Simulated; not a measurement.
# Quasi-harmonic thermodynamics of AgBr (Fm-3m), part 2 of 4

Aim: the lattice, expansion, heat capacity and bulk modulus of AgBr as it warms.

What experiment has found for this phase:
- volume expansion coefficient 102.3 1e-6/K near room temperature (given in “Descriptors for thermal expansion in solids”, 2017, arXiv:1701.03966)

DFT LDA, scalar-relativistic, plane waves, PAW.

So far. Step 2 (A first coarse run): The start is under -4.2 GPa at this level and looks like an insulator or semiconductor on this mesh.

The database entry behind the starting cell differs from later determinations by our own check (about 0.6 % short of the room-temperature cell), so it need not match the best structure at ambient conditions.

## Step 4: Tight relaxation

The thresholds are tightened for a last relaxation ahead of the phonons, and where mesh or smearing change with them the cell follows.

Contents of input.yaml:

```yaml
crystal:
  lattice:
    - [0.0, 2.7921872027, 2.7921872027]
    - [2.7921872027, 0.0, 2.7921872027]
    - [2.7921872027, 2.7921872027, 0.0]
  atoms:
    - { symbol: Ag, position: [0.0, 0.0, 0.0] }
    - { symbol: Br, position: [0.5, 0.5, 0.5] }
kpoints:
  mp_grid: { grid: [12, 12, 12] }
hamiltonian:
  xc: lda
scf:
  occupations: { method: fixed }
output:
  forces: true
  stress: true
  eigenvalues: true
  write_density: true
  write_potential: true
  elf: true
  volumetric_format: npy
relax:
  adjacent_minimum: "off"
  f_tol: 0.001
  max_steps: 60
  cell: { stress_tol: 0.01 }
```

Started as:

```bash
dft run input.yaml --threads 4 --pin off --max-ram 8192MiB --backend cpu --events-out ev --progress --plain --runs-dir out
```

Numbers of over 12 decimals in the logs are rounded to 6 here.

Log:

```text
[...]
Crystal: 2 atoms, lattice volume = 43.538 Å³
Basis set: ecut = 420 eV, 869 PW (Γ)
Bands: 17, of which v1, the nominal top of the filled ones, is band 13 counted from 1 (12 counted from 0)
Symmetry: 48 space group operations
[...]
k-points: 72 of 1728
[...]
SCF iter   1: F=—  HF=-10152.480048 eV  |F-HF|=—  |Δ(HF+E_count)|=         —  Δρ=9.78e-3  dr2=3.35e-2  ethr=1.77e-3  ⟨swp⟩=5.0  Hψ=5059  notcnv=0  defer=138
[...]
SCF iter   6: F=-10152.471650 eV  HF=-10152.471650 eV  |F-HF|=3.33e-9  |Δ(HF+E_count)|=   2.92e-8  Δρ=4.87e-6  dr2=5.73e-9  ethr=3.85e-10  ⟨swp⟩=12.5  Hψ=9715  notcnv=0
SCF 1 converged in 6 iterations: F = -10152.471650 eV  dr2 = 5.73e-9
[...]
relax step   1: F+E_penalty+E_count = -10152.47165040 eV  Δ(F+E_penalty+E_count) = +0.000e0 eV  max|allowed force component| = 5.949e-30 eV/Å  Δτ_max = 0.0000 Å  P = -0.020 GPa  Ω = 43.538 Å³  (6 SCF iters, dr2 threshold 1.00e-7 eV, accepted)
Crystal: 2 atoms, lattice volume = 43.516 Å³
[...]
SCF iter   4: F=-10152.471655 eV  HF=-10152.471655 eV  |F-HF|=1.46e-11  |Δ(HF+E_count)|=  9.86e-10  Δρ=3.03e-7  dr2=2.13e-11  ethr=3.86e-12  ⟨swp⟩=6.8  Hψ=8197  notcnv=0
SCF 2 converged in 4 iterations: F = -10152.471655 eV  dr2 = 2.13e-11
relax step   2: F+E_penalty+E_count = -10152.47165508 eV  Δ(F+E_penalty+E_count) = -4.675e-6 eV  max|allowed force component| = 2.866e-29 eV/Å  Δτ_max = 0.0000 Å  P = +0.011 GPa  Ω = 43.516 Å³  energy of the carried Pulay correction = +4.095e-6 eV  (4 SCF iters, dr2 threshold 1.00e-9 eV, accepted)
Crystal: 2 atoms, lattice volume = 43.524 Å³
[...]
SCF iter   3: F=-10152.471654 eV  HF=-10152.471654 eV  |F-HF|=1.60e-10  |Δ(HF+E_count)|=  9.64e-11  Δρ=6.65e-7  dr2=1.72e-10  ethr=1.24e-12  ⟨swp⟩=7.1  Hψ=6463  notcnv=0
SCF 3 converged in 3 iterations: F = -10152.471654 eV  dr2 = 1.72e-10
relax step   3: F+E_penalty+E_count = -10152.47165388 eV  Δ(F+E_penalty+E_count) = +1.204e-6 eV  max|allowed force component| = 2.087e-29 eV/Å  Δτ_max = 0.0000 Å  P = +0.000 GPa  Ω = 43.524 Å³  energy of the carried Pulay correction = +2.616e-6 eV  (3 SCF iters, dr2 threshold 3.21e-10 eV, accepted)
[...]
SCF iter   1: F=—  HF=-10152.471638 eV  |F-HF|=—  |Δ(HF+E_count)|=         —  Δρ=1.42e-6  dr2=3.68e-10  ethr=4.53e-8  ⟨swp⟩=4.2  Hψ=9246  notcnv=0  defer=142
eigensolver tolerance schedule: the retry pair's looser diagonalisation over-reported the residual by 32032.33 of it (diagonalisation noise at 0.88 of the residual, at the tolerance the schedule requests for it); recorded, not acted on — ethr = c·dr2/N_el stays at c = 1.0e-1
SCF iter   2: F=—  HF=-10152.471649 eV  |F-HF|=—  |Δ(HF+E_count)|=   1.05e-5  Δρ=7.34e-7  dr2=1.34e-10  ethr=1.42e-12  ⟨swp⟩=3.9  Hψ=3343  notcnv=0  defer=136
[...]
SCF iter   5: F=-10152.471649 eV  HF=-10152.471649 eV  |F-HF|=0.00e0  |Δ(HF+E_count)|=  5.46e-12  Δρ=3.34e-8  dr2=5.72e-13  ethr=1.00e-12  ⟨swp⟩=7.7  Hψ=7026  notcnv=0
SCF 4 converged in 5 iterations: F = -10152.471649 eV  dr2 = 5.72e-13
relax step   4: F+E_penalty+E_count = -10152.47164867 eV  Δ(F+E_penalty+E_count) = +5.207e-6 eV  max|allowed force component| = 1.972e-29 eV/Å  Δτ_max = 0.0000 Å  P = +0.000 GPa  Ω = 43.524 Å³  stress off target by 1.75e-4 GPa  SCF on the basis re-selected at this cell (its energy is not comparable with the rows above)  (5 SCF iters)
[...]
SCF converged after 5 iterations
Free energy (F): -10152.471649 eV
[...]
Internal energy: -10152.471649 eV  (E = F + TS)
E sigma→0 (E₀):  -10152.471649 eV
Fermi energy:    9.344936 eV
[...]
--- Stress (GPa, compression-positive) ---
        0.000175      -0.000000      -0.000000
       -0.000000       0.000175      -0.000000
       -0.000000      -0.000000       0.000175
  P = ⅓ Tr σ = 0.0002 GPa (0.002 kbar)
--- Band table (eV; the first three rows and the last of 72) ---
  k-point 0: bands = [... 9 lower, 6.0983, 7.1020, 7.1020, 7.1020, 9.7274, 19.1844, 19.1844, 19.1844]
  k-point 1: bands = [... 9 lower, 6.1208, 6.8347, 7.3830, 7.3830, 10.2163, 18.2830, 19.0621, 19.0621]
  k-point 2: bands = [... 9 lower, 6.1886, 6.6439, 7.9020, 7.9020, 11.1805, 17.1628, 18.3702, 18.3702]
  k-point 71: bands = [... 9 lower, 6.6525, 6.7053, 6.7053, 7.4822, 13.0767, 16.2903, 16.8691, 16.8691]
--- Relaxed structure (3 steps of the walk, 3 accepted, 1 SCFs on fresh bases) ---
[...]
cell:  # Å, volume = 43.5238 Å³
    - [0, 2.791893, 2.791893]
    - [2.791893, 0, 2.791893]
    - [2.791893, 2.791893, 0]
  atoms:
    - { symbol: Ag, position: [0, 0, 0] }
    - { symbol: Br, position: [0.500000, 0.500000, 0.500000] }
```

Run time: 3.5 s. Hardware: 4 threads of Arm Neoverse V1, shared host; peak memory 0.36 GiB; 13 s of CPU time.

Little changed from the start: no atom moved by 0.005 Å and no cell edge by 0.1 %.

Numbers from this step:

```yaml
pressure: 1.75e-4 GPa
gap_on_the_k_mesh: 0.3824 eV
volume_per_atom: 21.76 Å³
```

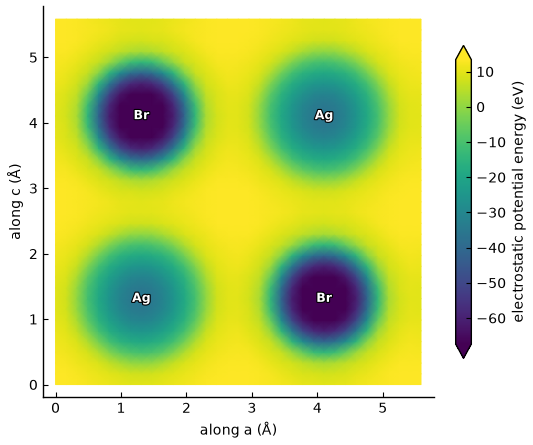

Electrostatic potential energy in the ac plane of the conventional cell at fractional y = 0.000, with atoms of Ag and Br within 0.2 Å of it. With pseudopotentials it is smooth inside the atoms' cores, unlike the true potential. The map starts off the cell's origin, so that atoms lie inside it.

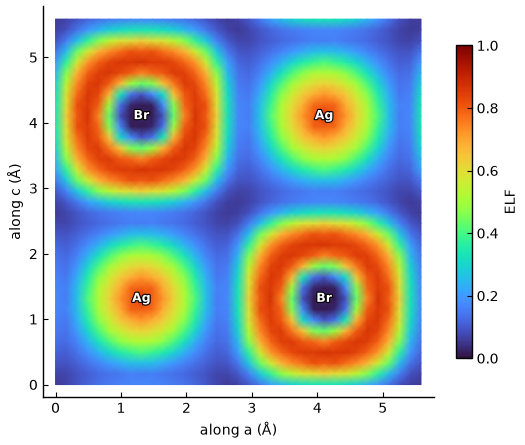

ELF in the ac plane of the conventional cell at fractional y = 0.000, with atoms of Ag and Br within 0.2 Å of it. It is the smooth field of the valence electrons, not physical close to the nuclei. The map starts off the cell's origin, so that atoms lie inside it.

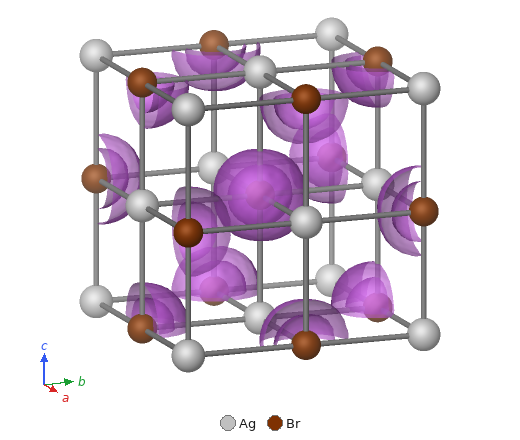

Surface of ELF = 0.79.

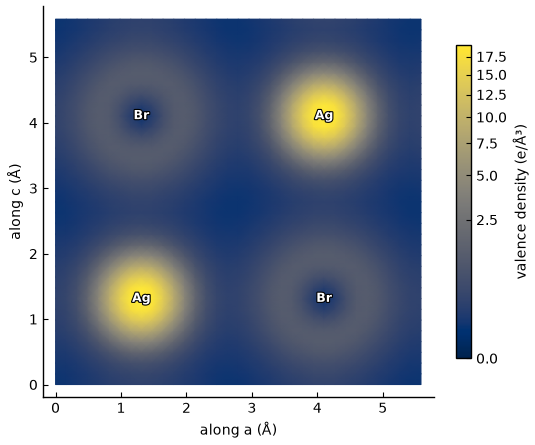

Valence density in the ac plane of the conventional cell at fractional y = 0.000, with atoms of Ag and Br within 0.2 Å of it. It is the smooth field of the valence electrons, not physical close to the nuclei. The map starts off the cell's origin, so that atoms lie inside it. The colour scale is stretched toward low values.

The residual pressure is 1.8e-4 GPa, small enough for phonons.

## Step 5: Relaxing at another setting

The functional, the potentials or the cutoff change, so the crystal is relaxed again at the new setting.

input.yaml, the sections that differ from step 4:

```yaml
crystal:
  lattice:
    - [0.0, 2.7918931676, 2.7918931676]
    - [2.7918931676, 0.0, 2.7918931676]
    - [2.7918931676, 2.7918931676, 0.0]
  atoms:
    - { symbol: Ag, position: [0.0, 0.0, 0.0] }
    - { symbol: Br, position: [0.5, 0.5, 0.5] }
output:
  forces: true
  stress: true
  eigenvalues: true
basis:
  ecutwfc: 550.0
# kpoints, hamiltonian, scf, relax: as in step 4
```

Log:

```text
[...]
Crystal: 2 atoms, lattice volume = 43.524 Å³
Basis set: ecut = 550 eV, 1243 PW (Γ)
Bands: 17, of which v1, the nominal top of the filled ones, is band 13 counted from 1 (12 counted from 0)
Symmetry: 48 space group operations
[...]
k-points: 72 of 1728
[...]
k-point 71: bands = [... 9 lower, 6.6517, 6.7046, 6.7046, 7.4816, 13.0765, 16.2900, 16.8688, 16.8688]
--- Relaxed structure (1 steps of the walk, 1 accepted, 1 SCFs on fresh bases) ---
[...]
cell:  # Å, volume = 43.5238 Å³
    - [0.0, 2.7918931676, 2.7918931676]
    - [2.7918931676, 0.0, 2.7918931676]
    - [2.7918931676, 2.7918931676, 0.0]
  atoms:
    - { symbol: Ag, position: [0.0, 0.0, 0.0] }
    - { symbol: Br, position: [0.5, 0.5, 0.5] }
[key lines of the parts left out:]
SCF converged after 5 iterations
Free energy (F): -10152.474125 eV
Fermi energy:    9.344272 eV
P = ⅓ Tr σ = 0.0014 GPa (0.014 kbar)
```

Elapsed: 2.7 s, on 4 threads; peak memory 0.39 GiB.

Little changed from the start: no atom moved by 0.005 Å and no cell edge by 0.1 %.

Numbers from this step:

```
pressure          : 0.001402 GPa
gap on the k-mesh : 0.3829 eV
```

The residual pressure is 0.0014 GPa, small enough for phonons.

(Part 2 of 4 ends here.)

[Logs are printed without paths, hosts, clocks, repeated set-up lines and the standing remarks that a program may print on its own settings, such as how far it seeks lower states.]

[Hosts, paths, dates, database ids (printed as entryN), source tags and the programs' standing remarks are cut or masked in the printed files.]

[A step with changed settings may run another functional than the one named; its input shows which.]
